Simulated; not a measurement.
# Magnetic order in a calculation of MnBi₂Te₄

MnBi₂Te₄, trigonal, space group R3̄m (No. 166). Collinear spins, PBEsol+U. Arrows show the moments; their direction in space is only a way to draw them. Other atoms are drawn small. Thin lines mark a cell that repeats in the calculation.

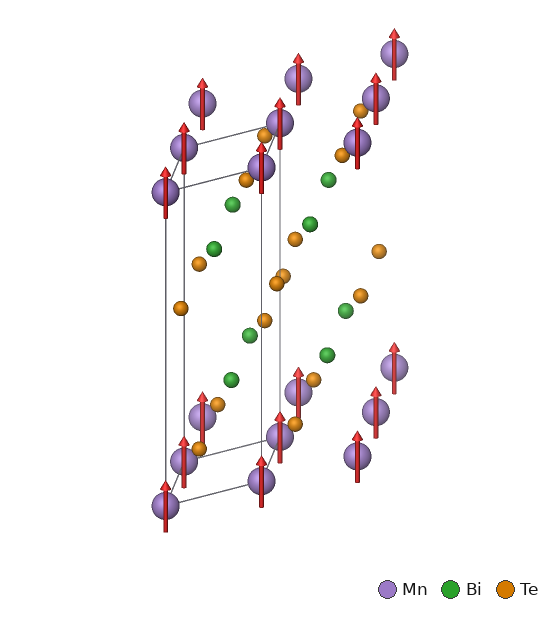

The Mn atoms carry 4.61 μB each, as the program attributes them to the atoms. The cell that ran holds one such atom, so the moments of all Mn atoms are parallel by construction. Whether this order is the lowest in energy takes runs of other orders to tell.

Run time: 92 s on 8 threads of Arm Neoverse V2, shared host (SCF and magnetic anisotropy, from a saved state, PBEsol+U, spin-polarised, MnBi2Te4, 7 atoms, k-mesh 8×8×8, cutoff 420 eV). The earlier runs whose files it reads are not counted.
